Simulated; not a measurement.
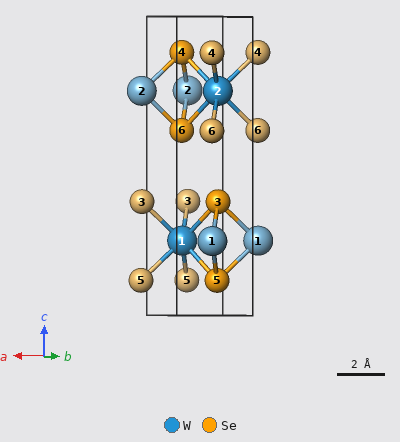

Fig. 1: The input geometry (ball-and-stick view of the cell of the calculation, seen at an oblique angle; neighbours outside the cell are drawn fainter; atoms are numbered from 1 in the order of the input).

**Single-point calculation, with input and output: WSe$_{2}$**

The run: single-point calculation of WSe$_{2}$ (P1, 6 atoms in the cell). Method and program: DFT, PBE, dispersion d3bj, plane waves, PAW, no spin polarisation.

The structure derives from a Materials Project entry. Figures and captions count atoms from 1; the log counts them from 0 in places.

**Input file**
```yaml
crystal:
  lattice:
    - [3.2791854394, 0.0, 0.0]
    - [-1.6395927197, 2.8398578942, 0.0]
    - [0.0, 0.0, 12.788128837]
  atoms:
    - { symbol: W, position: [0.6629765662, 0.3270649125, 0.2500753935] }
    - { symbol: W, position: [0.3268283705, 0.6620639916, 0.7519199883] }
    - { symbol: Se, position: [0.32712857, 0.6698426182, 0.3810440806] }
    - { symbol: Se, position: [0.6693942652, 0.3328681466, 0.8804428213] }
    - { symbol: Se, position: [0.3414233822, 0.6727176803, 0.1174776518] }
    - { symbol: Se, position: [0.672248846, 0.3354426508, 0.6190400644] }
basis:
  ecutwfc: 420
kpoints:
  mp_grid: { grid: [12, 12, 2] }
hamiltonian:
  xc: pbe
  dispersion: d3bj
scf:
  occupations: { method: gaussian, width: 0.05 }
  mixing: { preconditioner: ldos }
output:
  forces: true
  eigenvalues: true
  stress: true
```

Launched with:
```bash
dft run input.yaml --threads 1 --pin off --max-ram 2560MiB --backend cpu --events-out ev --progress --plain --runs-dir out
```

**Output**
```
Engine: dft, x86_64-unknown-linux-gnu
Pseudopotentials: kind: paw
Pseudopotential: W, paw, valence charge 14, recommended cutoff 420 eV (normal), W.paw
Pseudopotential: Se, paw, valence charge 16, recommended cutoff 420 eV (normal), Se.paw
Functional definition: PBE
  parameter kappa = 0.804
  parameter beta = 0.06672455060314922
  exchange = pbe_x(kappa = kappa, mu = beta*pi^2/3)
  correlation = pbe_c(beta = beta)
Crystal: 6 atoms, lattice volume = 119.088 Å³
Basis set: ecut = 420 eV, 2347 PW (Γ), exchange–correlation on 48×48×180 points (8 copies of the dense FFT grid, shifted against one another)
Bands: 56, of which v1, the nominal top of the filled ones, is band 46 counted from 1 (45 counted from 0)
Symmetry: 1 space group operations
Space group: P1 (ITA 1), of the structure as read, at distance tolerance 4.9e-5 Å
k-points: 148 of 288 (time reversal used)
Non-local potential: W, projectors of the file, l = 0: 3, l = 1: 2, l = 2: 2, l = 3: 1
Non-local potential: Se, projectors of the file, l = 0: 2, l = 1: 2, l = 2: 3, l = 3: 1
PAW form: soft (Blöchl's): semilocal exchange-correlation on the pseudo side does not see the compensation charge
PAW one-centre angular grid: W, 590 points (default); XC on 64 Gauss nodes
PAW one-centre angular grid: Se, 590 points (default); XC on 64 Gauss nodes
Initial density: superposition of atomic densities (neutral atoms: chi_scale 0, normalization atom), corrected by the library's trained network
Initial wavefunctions: pseudopotential atomic-orbital guess
Functional: x = pbe(κ = 0.804, μ = 0.2195149727645171), c = pbe(β = 0.06672455060314922)
SCF iter   1: F=—  HF=-42651.961398 eV  |F-HF|=—  |Δ(HF+E_count)|=         —  Δρ=4.41e-3  dr2=7.68e-3  ethr=1.77e-3  ⟨swp⟩=6.2  Hψ=29777  notcnv=0  defer=4
SCF iter   2: F=—  HF=-42651.982318 eV  |F-HF|=—  |Δ(HF+E_count)|=   2.09e-2  Δρ=3.23e-3  dr2=5.73e-2  ethr=8.35e-6  ⟨swp⟩=2.8  Hψ=19876  notcnv=0  defer=374
SCF iter   3: F=—  HF=-42651.981363 eV  |F-HF|=—  |Δ(HF+E_count)|=   9.55e-4  Δρ=3.26e-3  dr2=5.15e-2  ethr=8.35e-6  ⟨swp⟩=3.0  Hψ=15640  notcnv=0  defer=374
SCF iter   4: F=—  HF=-42651.976274 eV  |F-HF|=—  |Δ(HF+E_count)|=   5.09e-3  Δρ=1.74e-3  dr2=1.61e-2  ethr=8.35e-6  ⟨swp⟩=2.0  Hψ=9713  notcnv=0  defer=226
automatic band count: iteration 4 solves 55 bands in place of 56: the levels show a gap, and the empty bands left out lie too high to hold charge; the band table lists the bands solved (type scf.n_extra_bands for more)
SCF iter   5: F=—  HF=-42651.974105 eV  |F-HF|=—  |Δ(HF+E_count)|=   2.17e-3  Δρ=3.66e-4  dr2=1.15e-3  ethr=8.35e-6  ⟨swp⟩=2.0  Hψ=9902  notcnv=0  defer=226
SCF iter   6: F=—  HF=-42651.973974 eV  |F-HF|=—  |Δ(HF+E_count)|=   1.31e-4  Δρ=6.66e-5  dr2=2.10e-5  ethr=1.25e-6  ⟨swp⟩=2.0  Hψ=8946  notcnv=0  defer=226
SCF iter   7: F=—  HF=-42651.973984 eV  |F-HF|=—  |Δ(HF+E_count)|=   1.04e-5  Δρ=2.90e-5  dr2=1.38e-6  ethr=2.28e-8  ⟨swp⟩=2.0  Hψ=10113  notcnv=0  defer=226
SCF iter   8: F=—  HF=-42651.973985 eV  |F-HF|=—  |Δ(HF+E_count)|=   2.96e-7  Δρ=1.25e-5  dr2=1.01e-7  ethr=1.50e-9  ⟨swp⟩=2.0  Hψ=9984  notcnv=0  defer=226
SCF iter   9: F=-42651.973985 eV  HF=-42651.973985 eV  |F-HF|=6.87e-9  |Δ(HF+E_count)|=   1.44e-7  Δρ=5.00e-6  dr2=4.54e-8  ethr=1.09e-10  ⟨swp⟩=8.6  Hψ=28715  notcnv=0
SCF 1 converged in 9 iterations: F = -42651.973985 eV  dr2 = 4.54e-8
  greatest PAW one-centre occupation: 1.000 electrons in one spin orbital (limit 2), on the Se atom at site 3 (counted from 0), in its partial waves of l = 2
```

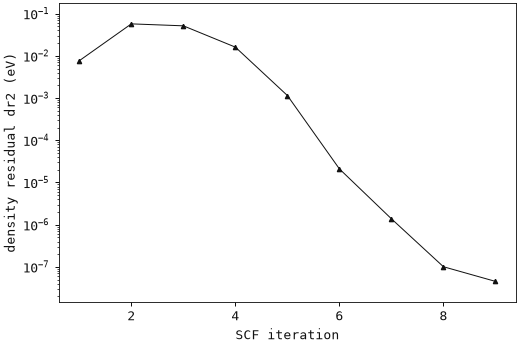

Fig. 2: Convergence of the self-consistent field: density residual dr2 against the SCF iteration. The residual comes down, with one marked jump up, by a factor of about 7, at step 2.

```
SCF converged after 9 iterations
Free energy (F): -42651.973985 eV
Harris-Foulkes:  -42651.973985 eV  (|F-HF|=6.87e-9)
Internal energy: -42651.973985 eV  (E = F + TS)
E sigma→0 (E₀):  -42651.973985 eV
Fermi energy:    13.804863 eV
--- Per-component energies (eV) ---
  E_band       = -1649.621986
  E_kinetic    = 1380.575719
  E_local      = -11117.505900  (includes V_loc(G=0)·N_el)
  E_nonlocal   = -2379.686116
  E_hartree    = 5358.676327
  E_xc         = -953.746063
  E_vxc        = -874.514174  (∫ρ·V_xc dr)
  E_paw        = -24771.103419  (= ΣΔE_a)
  E_vpaw       = 624.156940  (= ΣTr[D̂ρ^β])
  E_aug_tail   = -0.002506  (compensation charges beyond the density's cutoff)
  E_ewald      = -10166.328681
  E_disp       = -2.853346  (pairwise vdW)
  E_smearing   = -0.000000  (= −TS)
  E_closure    = 0.000000  (closes the sum)
  Σ components = -42651.973985   (vs F -42651.973985, Δ=0.00e0)
--- Forces (eV/Å), atoms counted from 1 ---
  atom   1  W     -0.05756754     0.56478496    -0.28838409
  atom   2  W      0.49685584     0.29246340    -0.82060167
  atom   3  Se     0.20225863    -0.25222043     0.15488104
  atom   4  Se    -0.23836655    -0.12171218     0.65955626
  atom   5  Se    -0.14280598    -0.31422424     0.14534764
  atom   6  Se    -0.26037489    -0.16909136     0.14935789
  max |Σ_I F_I| component: 1.57e-4 eV/Å
--- Stress (GPa, compression-positive) ---
        0.265718       0.313900       0.789344
        0.313900       0.553854       0.246117
        0.789344       0.246117       1.023196
  P = ⅓ Tr σ = 0.6143 GPa (6.143 kbar)
--- Band table (eV; the first three rows and the last of 148) ---
  k-point 0: bands = ["-60.9092", "-60.9059", "-34.5466", "-34.5458", "-34.5287", "-34.5276", "-34.5233", "-34.5221", "-34.5162", "-34.5140", "-34.5123", "-34.5110", "-34.5026", "-34.5016", "-34.5001", "-34.4952", "-34.4929", "-34.4904", "-34.4859", "-34.4834", "-34.4820", "-34.4735", "-25.2081", "-25.1995", "-25.0723", "-25.0656", "-25.0597", "-25.0534", "-2.0242", "-1.7094", "-0.8682", "-0.3589", "6.0804", "7.3365", "9.5735", "10.6069", "10.6623", "10.7091", "10.7653", "11.6761", "11.7485", "11.9283", "11.9960", "12.1433", "12.4195", "13.3644", "15.8352", "15.8650", "15.9800", "16.0580", "16.1373", "16.2075", "16.3040", "16.3543", "17.9233"]
  k-point 1: bands = ["-60.9092", "-60.9059", "-34.5466", "-34.5458", "-34.5287", "-34.5276", "-34.5233", "-34.5221", "-34.5163", "-34.5140", "-34.5123", "-34.5110", "-34.5026", "-34.5016", "-34.5001", "-34.4952", "-34.4929", "-34.4904", "-34.4859", "-34.4834", "-34.4820", "-34.4735", "-25.2081", "-25.1995", "-25.0723", "-25.0656", "-25.0597", "-25.0534", "-1.9259", "-1.8626", "-0.5972", "-0.5823", "6.5710", "6.6165", "10.6072", "10.6376", "10.6713", "10.6987", "10.7424", "10.7731", "11.6876", "11.7499", "11.9282", "11.9939", "13.1165", "13.1975", "15.8261", "15.8470", "16.0331", "16.0741", "16.1570", "16.2095", "16.2788", "16.3137", "18.2728"]
  k-point 2: bands = ["-60.9085", "-60.9052", "-34.5466", "-34.5456", "-34.5287", "-34.5273", "-34.5230", "-34.5221", "-34.5163", "-34.5141", "-34.5120", "-34.5110", "-34.5027", "-34.5015", "-34.5002", "-34.4953", "-34.4930", "-34.4902", "-34.4860", "-34.4835", "-34.4819", "-34.4734", "-25.2047", "-25.1961", "-25.0847", "-25.0762", "-25.0736", "-25.0573", "-1.9175", "-1.6035", "-0.8078", "-0.3111", "6.2179", "7.4725", "9.4747", "10.3025", "10.4419", "10.7480", "10.8132", "11.2900", "11.5586", "11.7851", "11.8192", "12.1836", "12.5545", "13.1744", "15.6677", "15.7502", "15.8580", "15.9309", "15.9757", "16.0507", "16.2059", "16.3292", "18.5376"]
  k-point 147: bands = ["-60.8984", "-60.8951", "-34.5466", "-34.5413", "-34.5286", "-34.5234", "-34.5233", "-34.5175", "-34.5173", "-34.5154", "-34.5119", "-34.5070", "-34.5036", "-34.5014", "-34.4994", "-34.4962", "-34.4944", "-34.4881", "-34.4869", "-34.4847", "-34.4799", "-34.4712", "-25.3095", "-25.2941", "-25.1570", "-25.1496", "-25.1273", "-25.1148", "0.1072", "0.1682", "0.4116", "0.4430", "6.5418", "6.6009", "7.6573", "7.6731", "8.7842", "8.8268", "9.9536", "10.0263", "10.7483", "10.7909", "11.9300", "11.9640", "12.1551", "12.1943", "15.5064", "15.5411", "15.8651", "15.8724", "16.6284", "16.6883", "17.4267", "17.4781", "17.5862"]
```

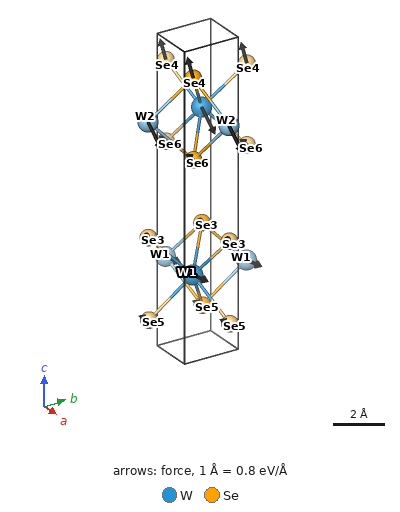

Fig. 3: Forces on the atoms as black arrows (ball-and-stick view of the cell of the calculation, seen slightly off an axis; neighbours outside the cell are drawn fainter; atoms are numbered from 1 in the order of the input). The largest act on W2 (1.00 eV/Å); Se4 (0.71 eV/Å); W1 (0.64 eV/Å); Se5 (0.37 eV/Å), among others. The geometry is not a stationary point of this energy.

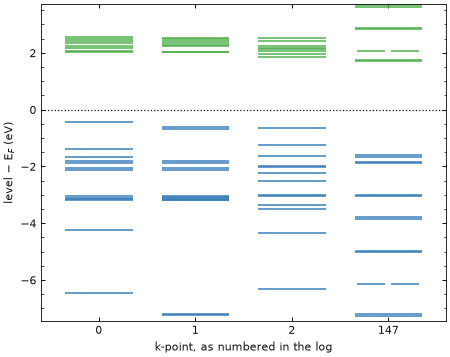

Fig. 4: Kohn–Sham levels near the Fermi level (dotted) at the few k-points that the log prints; levels within 0.02 eV of each other stand side by side. Among these points the highest filled and lowest empty levels are 2.14 eV apart; the gap on the full mesh, 0.88 eV, has an edge at a point that isn't printed.

**Key numbers**

| quantity | value |
| --- | --- |
| outcome | converged |
| space group (tolerance 0.01 Å) | P1 (1) |
| electrons treated | 92 |
| free energy | −42651.9740 eV |
| Fermi energy | 13.805 eV |
| gap on the k-point mesh | 0.88 eV |
| pressure | 0.61 GPa |
| largest force (length of the vector) | 1.003 eV/Å |
| hardware | 1 thread of AMD EPYC (Zen 5), 32 GiB of memory available, shared host |
| wall time | 24 s |
| peak memory | 0.91 GiB |

Settings chosen away from the usual ones: scf.mixing.preconditioner set to ldos. Spin–orbit coupling is left out, which matters for W.
